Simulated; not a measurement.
# Fe₃Ge: density of states by spin

Fe₃Ge (space group Fm3̄m, No. 225); a = 5.751 Å. Computed with r²SCAN (a plane-wave cutoff of 500 eV and 10 × 10 × 10 k-points); the density of states was taken on 14 × 14 × 14 k-points. Moments: Fe 2.7 and 2.4 μB, all in one direction. Other orders can lie lower.

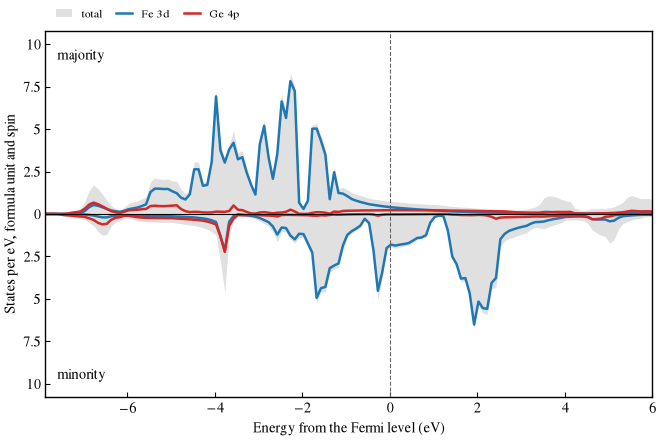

The net spin moment, the surplus of filled majority states, is 7.17 μB per formula unit. At the Fermi level the two spins have 0.75 (majority) and 2.0 (minority) states per eV and formula unit. Minority states prevail there. Averaged over filled and empty states, the Fe 3d states of the two spins are centred at −2.8 and 0.3 eV, an exchange splitting of 3.1 eV. r²SCAN tends to exaggerate moments in metals, and gives one to some in which none is measured.

The structure is taken as given: this run doesn't tell whether it is the form that the compound takes at room conditions.

Run time: 55 s on 2 threads of Arm Neoverse V1, shared host (SCF, states at listed k-points, bands and DOS, r2SCAN, spin-polarised, Fe3Ge, 4 atoms, k-mesh 10×10×10, cutoff 500 eV, dense mesh 14×14×14).
